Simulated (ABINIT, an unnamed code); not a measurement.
# Converging GW for MgTe (Fm-3m) in ABINIT

Wanted: a converged G0W0 gap of MgTe (Fm-3m), or an estimate of the limit.

Program: ABINIT 10.8.3. Level of theory: LDA and many-body steps on it, plane waves. Results are calculated unless marked as measured.

## Step 1: The starting structure

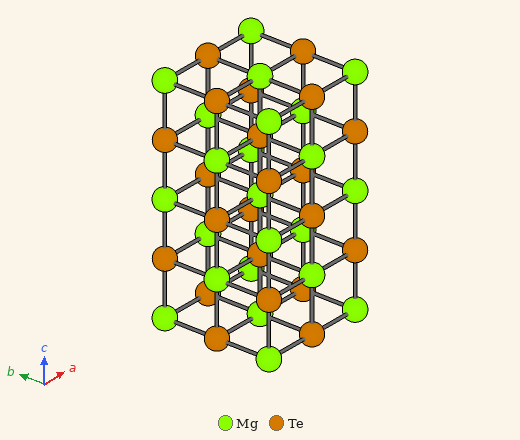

Start, viewed from a free direction; magnesium green, tellurium orange. 1×1×2 cells are drawn. This picture shows the conventional cell, with its axes. Some periodic images of atoms are drawn too.

The cell and positions are those that the Materials Project relaxed with its own functionals (PBE, PBE+U or r2SCAN), kept fixed. This is not the form that MgTe usually takes at ambient conditions. Spin-orbit coupling is left out unless a step names it.

## Step 2: Empty states on the mesh, 4×4×4 mesh, 185 bands

This step: ABINIT 10.8.3; DFT, LDA, plane waves, norm-conserving pseudopotentials.

The sums over transitions need many empty states on a uniform mesh; this step solves for them.

Input file run.abi:

```
acell 3*1.0 Angstrom
rprim 
  -0.000000000000 2.972395220000 2.972395220000
  2.972395220000 -0.000000000000 2.972395220000
  2.972395220000 2.972395220000 -0.000000000000
ntypat 2
znucl 12 52
natom 2
typat 1 2
xred 
  0.000000000000 0.000000000000 0.000000000000
  0.500000000000 0.500000000000 0.500000000000
pp_dirpath "pseudos"
pseudos "Mg.upf, Te.upf"
ecut 38
ngkpt 4 4 4
nshiftk 1
shiftk 0 0 0
kptopt 1
chksymbreak 0
iscf -2
irdden 1
istwfk *1
nband 185
nbdbuf 16
tolwfr 1e-09
nstep 60
prtvol 0
indata_prefix "in"
outdata_prefix "out"
tmpdata_prefix "tmp"
```

On the command line:

```console
$ OMP_NUM_THREADS=1 mpirun -n 4 abinit run.abi > log
```

Numbers of over 12 decimals in the logs are rounded to 6 here.

What it wrote:

```text
.Version 10.8.3 of ABINIT. v10.8.2 released Aug 2026.

 Symmetries : space group Fm -3 m (#225); Bravais cF (face-center cubic)
[... echo of the input left out ...]
== DATASET  1 ==================================================================
-   mpi_nproc: 4, omp_nthreads: 1 (-1 if OMP is not activated)

--- !DatasetInfo
iteration_state: {dtset: 1, }
dimensions: {natom: 2, nkpt: 8, mband: 185, nsppol: 1, nspinor: 1, nspden: 1, mpw: 3996, }
cutoff_energies: {ecut:  38.0, pawecutdg:  -1.0, }
[...]
4.16991    4.16991    4.17209    4.17209    4.17209    4.17649    4.23653    4.23653
   4.23653    4.40579    4.43473    4.43473    4.43473    4.63230    4.63650    4.69667
   4.71310
 prteigrs : prtvol=0 or 1, do not print more k-points.

== END DATASET(S) ==============================================================
================================================================================

 -outvars: echo values of variables after computation  --------
            nband         185
             nkpt           8
          spgroup         225
 [... the other variables as echoed above ...]

 Calculation completed.
```

The job ended after 52 s (4 MPI ranks of Intel Xeon Platinum 8488C (Sapphire Rapids), shared host; peak memory 0.43 GiB; 3.4 min of CPU time).

Numbers from this step:

```
gap                                                           : 0.3532 eV
k of the valence top                                          : 0, 0, 0
k of the conduction bottom                                    : 0.5, 0.5, 0
least direct gap                                              : 1.995 eV
k points computed                                             : 8
lowest point of the top converged band, above the valence top : 108.7220 eV
```

On this mesh the gap is 0.353 eV.

The density comes from a self-consistent run that is not shown.

## Step 3: Screening, 4×4×4 mesh, 32 bands, screening to 76.2 eV

The RPA dielectric matrix is built and inverted for each q.

This step: RPA screening on LDA, plane waves, norm-conserving pseudopotentials.

run.abi: that of step 2 with these lines changed.

```diff
@@ -20,10 +20,11 @@
 chksymbreak 0
-iscf -2
-irdden 1
 istwfk *1
-nband 185
-nbdbuf 16
-tolwfr 1e-09
-nstep 60
-prtvol 0
+occopt 1
+irdwfk 1
+optdriver 3
+nband 32
+ecuteps 2.8
+inclvkb 2
+awtr 1
+symchi 1
 indata_prefix "in"
```

What it wrote:

```text
.Version 10.8.3 of ABINIT. v10.8.2 released Aug 2026.

 Symmetries : space group Fm -3 m (#225); Bravais cF (face-center cubic)
[... echo of the input left out ...]
== DATASET  1 ==================================================================
-   mpi_nproc: 4, omp_nthreads: 1 (-1 if OMP is not activated)

--- !DatasetInfo
iteration_state: {dtset: 1, }
dimensions: {natom: 2, nkpt: 8, mband: 32, nsppol: 1, nspinor: 1, nspden: 1, mpw: 3996, }
cutoff_energies: {ecut:  38.0, pawecutdg:  -1.0, }
electrons: {nelect:   2.60000000E+01, charge:   0.00000000E+00, occopt:   1.00000000E+00, tsmear:   1.00000000E-02, }

 SCREENING: Calculation of the susceptibility and dielectric matrices

 Based on a program developped by R.W. Godby, V. Olevano, G. Onida, and L. Reining.
 Incorporated in ABINIT by V. Olevano, G.-M. Rignanese, and M. Torrent.
.Using double precision arithmetic ; gwpc =  8

[... cell and pseudopotentials left out ...]
--------------------------------------------------------------------------------

 ==== K-mesh for the wavefunctions ====
 Number of points in the irreducible wedge :     8
[... list of points left out ...]
 Together with 48 symmetry operations and time-reversal symmetry
 yields    64 points in the full Brillouin Zone.

 ==== Q-mesh for the screening function ====
 Number of points in the irreducible wedge :     8
[... list of points left out ...]
 Together with 48 symmetry operations and time-reversal symmetry
 yields    64 points in the full Brillouin Zone.

 setmesh: FFT mesh size selected  =    27x   27x   27
          total number of points  =        19683

 vcoul_init : cutoff-mode = AUXILIARY_FUNCTION
 q-points for optical limit:   1
     1)      0.000010    0.000020    0.000030

- screening: taking advantage of time-reversal symmetry
- Maximum band index for partially occupied states nbvw = 13
- Remaining bands to be divided among processors   nbcw = 19
- Number of bands treated by each node ~4

 Number of electrons calculated from density =   26.0000; Expected =   26.0000
 average of density, n =  0.073355
 r_s =    1.4819
 omega_plasma =   26.1258 [eV]

 calculating chi0 at frequencies [eV] :
  1    0.000000E+00    0.000000E+00
  2    0.000000E+00    2.612577E+01

--------------------------------------------------------------------------------
  q-point number  1        q = ( 0.000000, 0.000000, 0.000000) [r.l.u.]
--------------------------------------------------------------------------------
[... chi0 elements left out ...]
 For q-point:  0.000010 0.000020 0.000030
  dielectric constant =  13.7048
  dielectric constant without local fields =  15.7005

  Average fulfillment of the sum rule on Im[epsilon] for q-point    1 :     24.11  [%]
[... wings left out ...]
  q-point number  2        q = ( 0.250000, 0.000000, 0.000000) [r.l.u.]
--------------------------------------------------------------------------------
[... chi0 elements left out ...]
  Average fulfillment of the sum rule on Im[epsilon] for q-point    2 :     38.09  [%]

 [... 6 further q-points ...]
```

Elapsed: 6.4 s, on 4 MPI ranks; peak memory 0.59 GiB.

This step gave:

* ε∞ with local fields, on this mesh, along the program's q direction: 13.70
* the same without local fields: 15.70
* plasma frequency: 26.13 eV
* plane waves in the screening matrix: 65

Local fields lower ε∞ by 13 %. On a Γ-centred mesh this coarse the value itself is usually too large, while a short band sum pulls it down.

## Step 4: 32 bands, 76.2 eV

The self-energy is evaluated for the states that the input lists, and the levels follow from it, in one-shot runs by the linearised quasiparticle equation.

This step: G0W0 on LDA, plane waves, norm-conserving pseudopotentials.

run.abi: that of step 3 with these lines changed.

```diff
@@ -23,8 +23,17 @@
 irdwfk 1
-optdriver 3
+optdriver 4
 nband 32
+gwcalctyp 0
+ecutsigx 38
+symsigma 1
+nkptgw 2
+kptgw 
+  0.0000000000 0.0000000000 0.0000000000
+  0.5000000000 0.5000000000 0.0000000000
+bdgw 
+  11 17
+  12 15
 ecuteps 2.8
-inclvkb 2
-awtr 1
-symchi 1
+irdscr 1
+ppmodel 1
 indata_prefix "in"
```

What it wrote:

```text
.Version 10.8.3 of ABINIT. v10.8.2 released Aug 2026.

 Symmetries : space group Fm -3 m (#225); Bravais cF (face-center cubic)
[... echo of the input left out ...]
== DATASET  1 ==================================================================
-   mpi_nproc: 4, omp_nthreads: 1 (-1 if OMP is not activated)

--- !DatasetInfo
iteration_state: {dtset: 1, }
dimensions: {natom: 2, nkpt: 8, mband: 32, nsppol: 1, nspinor: 1, nspden: 1, mpw: 3996, }
cutoff_energies: {ecut:  38.0, pawecutdg:  -1.0, }
electrons: {nelect:   2.60000000E+01, charge:   0.00000000E+00, occopt:   1.00000000E+00, tsmear:   1.00000000E-02, }

 SIGMA: Calculation of the GW corrections

 Based on a program developped by R.W. Godby, V. Olevano, G. Onida, and L. Reining.
 Incorporated in ABINIT by V. Olevano, G.-M. Rignanese, and M. Torrent.
.Using double precision arithmetic ; gwpc =  8

[... cell and pseudopotentials left out ...]
--------------------------------------------------------------------------------

 ==== K-mesh for the wavefunctions ====
 Number of points in the irreducible wedge :     8
[... list of points left out ...]
 Together with 48 symmetry operations and time-reversal symmetry
 yields    64 points in the full Brillouin Zone.

 ==== Q-mesh for screening function ====
 Number of points in the irreducible wedge :     8
[... list of points left out ...]
 Together with 48 symmetry operations and time-reversal symmetry
 yields    64 points in the full Brillouin Zone.

 vcoul_init : cutoff-mode = AUXILIARY_FUNCTION
 q-points for optical limit:   1
     1)      0.000010    0.000020    0.000030
 setmesh: FFT mesh size selected  =    45x   45x   45
          total number of points  =        91125

 Number of electrons calculated from density =   26.0000; Expected =   26.0000
 average of density, n =  0.073355
 r_s =    1.4819
 omega_plasma =   26.1258 [eV]

 === KS Band Gaps ===
  >>>> For spin  1
   Minimum direct gap =   1.9950 [eV], located at k-point      :   0.0000  0.0000  0.0000
   Fundamental gap    =   0.3532 [eV], Top of valence bands at :   0.0000  0.0000  0.0000
                                       Bottom of conduction at :   0.5000  0.5000  0.0000
 SIGMA fundamental parameters:
 PLASMON POLE MODEL  1
 number of plane-waves for SigmaX                 3839
 number of plane-waves for SigmaC and W             65
 number of plane-waves for wavefunctions          3839
 number of bands                                    32
 number of independent spin polarizations            1
 number of spinorial components                      1
 number of k-points in IBZ                           8
 number of q-points in IBZ                           8
 number of symmetry operations                      48
 number of k-points in BZ                           64
 number of q-points in BZ                           64
 number of frequencies for dSigma/dE                 9
 frequency step for dSigma/dE [eV]                0.25
 number of omega for Sigma on real axis              0
 max omega for Sigma on real axis  [eV]           0.00
 zcut for avoiding poles [eV]                     0.10

 EPSILON^-1 parameters (SCR file):
 dimension of the eps^-1 matrix on file             65
 dimension of the eps^-1 matrix used                65
 number of plane-waves for wavefunctions          3839
 number of bands                                    32
 number of q-points in IBZ                           8
 number of frequencies                               2
 number of real frequencies                          1
 number of imag frequencies                          1

 matrix elements of self-energy operator (all in [eV])

 Perturbative Calculation

--- !SelfEnergy_ee
iteration_state: {dtset: 1, }
kpoint     : [   0.000,    0.000,    0.000, ]
spin       : 1
KS_gap     :    1.995
QP_gap     :    3.318
Delta_QP_KS:    1.323
data: !SigmaeeData |
     Band     E0 <VxcDFT>   SigX SigC(E0)      Z dSigC/dE  Sig(E)    E-E0       E
       11   4.107 -12.396 -15.095   2.258   0.794  -0.260 -12.746  -0.349   3.757
       12   4.107 -12.396 -15.095   2.258   0.794  -0.260 -12.746  -0.349   3.757
       13   4.107 -12.396 -15.095   2.258   0.794  -0.260 -12.746  -0.349   3.757
       14   6.102 -11.658  -7.337  -3.112   0.805  -0.243 -10.685   0.973   7.075
       15  10.177  -8.840  -3.933  -3.643   0.802  -0.247  -7.826   1.014  11.191
       16  10.177  -8.840  -3.933  -3.643   0.802  -0.247  -7.826   1.014  11.191
       17  10.177  -8.840  -3.933  -3.643   0.802  -0.247  -7.826   1.014  11.191

--- !SelfEnergy_ee
iteration_state: {dtset: 1, }
kpoint     : [   0.500,    0.500,    0.000, ]
spin       : 1
KS_gap     :    2.160
QP_gap     :    3.472
Delta_QP_KS:    1.312
data: !SigmaeeData |
     Band     E0 <VxcDFT>   SigX SigC(E0)      Z dSigC/dE  Sig(E)    E-E0       E
       12   2.300 -11.354 -14.423   2.509   0.781  -0.280 -11.791  -0.437   1.863
       13   2.300 -11.354 -14.423   2.509   0.781  -0.280 -11.791  -0.437   1.863
       14   4.460 -10.109  -6.236  -2.780   0.800  -0.250  -9.234   0.875   5.335
       15   7.221  -8.214  -3.962  -3.318   0.809  -0.236  -7.458   0.756   7.978

== END DATASET(S) ==============================================================
================================================================================

 -outvars: echo values of variables after computation  --------
           etotal      0.0000000000E+00
            nband          32
             nkpt           8
          spgroup         225
 [... the other variables as echoed above ...]

 Calculation completed.
```

Run time: 4 s. Hardware: 4 MPI ranks; peak memory 0.77 GiB.

This step gave:

* G0W0 gap on the points computed: 1.578 eV
* starting gap on the mesh: 0.3532 eV
* k of the valence top: 0, 0, 0
* k of the conduction bottom: 0.5, 0.5, 0
* Z at the valence top: 0.794
* Z at the conduction bottom: 0.8
* least direct G0W0 gap on the computed points: 3.318 eV

The gap on the mesh goes from 0.35 eV to 1.58 eV, a correction of +1.22 eV.

## Step 5: Screening, 4×4×4 mesh, 76 bands, screening to 141.5 eV

This step: RPA screening on LDA, plane waves, norm-conserving pseudopotentials.

run.abi: that of step 4 with these lines changed.

```diff
@@ -23,17 +23,8 @@
 irdwfk 1
-optdriver 4
-nband 32
-gwcalctyp 0
-ecutsigx 38
-symsigma 1
-nkptgw 2
-kptgw 
-  0.0000000000 0.0000000000 0.0000000000
-  0.5000000000 0.5000000000 0.0000000000
-bdgw 
-  11 17
-  12 15
-ecuteps 2.8
-irdscr 1
-ppmodel 1
+optdriver 3
+nband 76
+ecuteps 5.2
+inclvkb 2
+awtr 1
+symchi 1
 indata_prefix "in"
```

What it wrote:

```text
.Version 10.8.3 of ABINIT. v10.8.2 released Aug 2026.

 Symmetries : space group Fm -3 m (#225); Bravais cF (face-center cubic)
[... echo of the input left out ...]
== DATASET  1 ==================================================================
-   mpi_nproc: 4, omp_nthreads: 1 (-1 if OMP is not activated)

--- !DatasetInfo
iteration_state: {dtset: 1, }
dimensions: {natom: 2, nkpt: 8, mband: 76, nsppol: 1, nspinor: 1, nspden: 1, mpw: 3996, }
cutoff_energies: {ecut:  38.0, pawecutdg:  -1.0, }
electrons: {nelect:   2.60000000E+01, charge:   0.00000000E+00, occopt:   1.00000000E+00, tsmear:   1.00000000E-02, }

 SCREENING: Calculation of the susceptibility and dielectric matrices

 Based on a program developped by R.W. Godby, V. Olevano, G. Onida, and L. Reining.
 Incorporated in ABINIT by V. Olevano, G.-M. Rignanese, and M. Torrent.
.Using double precision arithmetic ; gwpc =  8

[... cell and pseudopotentials left out ...]
--------------------------------------------------------------------------------

 ==== K-mesh for the wavefunctions ====
 Number of points in the irreducible wedge :     8
[... list of points left out ...]
 Together with 48 symmetry operations and time-reversal symmetry
 yields    64 points in the full Brillouin Zone.

 ==== Q-mesh for the screening function ====
 Number of points in the irreducible wedge :     8
[... list of points left out ...]
 Together with 48 symmetry operations and time-reversal symmetry
 yields    64 points in the full Brillouin Zone.

 setmesh: FFT mesh size selected  =    30x   30x   30
          total number of points  =        27000

 vcoul_init : cutoff-mode = AUXILIARY_FUNCTION
 q-points for optical limit:   1
     1)      0.000010    0.000020    0.000030

- screening: taking advantage of time-reversal symmetry
- Maximum band index for partially occupied states nbvw = 13
- Remaining bands to be divided among processors   nbcw = 63
- Number of bands treated by each node ~15

 Number of electrons calculated from density =   26.0000; Expected =   26.0000
 average of density, n =  0.073355
 r_s =    1.4819
 omega_plasma =   26.1258 [eV]

 calculating chi0 at frequencies [eV] :
  1    0.000000E+00    0.000000E+00
  2    0.000000E+00    2.612577E+01

--------------------------------------------------------------------------------
  q-point number  1        q = ( 0.000000, 0.000000, 0.000000) [r.l.u.]
--------------------------------------------------------------------------------
[... chi0 elements left out ...]
 For q-point:  0.000010 0.000020 0.000030
  dielectric constant =  13.7842
  dielectric constant without local fields =  15.7435

  Average fulfillment of the sum rule on Im[epsilon] for q-point    1 :     55.03  [%]
[... wings left out ...]
  q-point number  2        q = ( 0.250000, 0.000000, 0.000000) [r.l.u.]
--------------------------------------------------------------------------------
[... chi0 elements left out ...]
  Average fulfillment of the sum rule on Im[epsilon] for q-point    2 :     69.98  [%]

 [... 6 further q-points ...]
```

Elapsed: 19 s, on 4 MPI ranks; peak memory 0.84 GiB; 74 s of CPU time.

This step gave:

```
ε∞ with local fields, on this mesh, along the program's q direction : 13.78
the same without local fields                                       : 15.74
plasma frequency                                                    : 26.13 eV
plane waves in the screening matrix                                 : 181
```

(Continued in part 2 of 2.)

[Paths, hosts, dates, memory and timing lines, banners, echoed tables and standing remarks are left out of the program output.]

[Logs are printed without paths, hosts, clocks, repeated set-up lines and the standing remarks that a program may print on its own settings, such as how far it seeks lower states.]

[Runs of the session that timed out or met a known fault of the program may be left out.]

[Hosts, paths, dates, database ids (printed as entryN), source tags and the programs' standing remarks are cut or masked in the printed files.]

[G0W0 gaps are taken among the corrected bands and points alone; a level outside them can change the order at an edge.]

[Where the unnamed code stands beside ABINIT at settings called matched, ABINIT's density can come from a denser mesh and the files from another edition; pairs whose starting gaps differed by over 0.03 eV were left out, so agreement reads better than it is.]
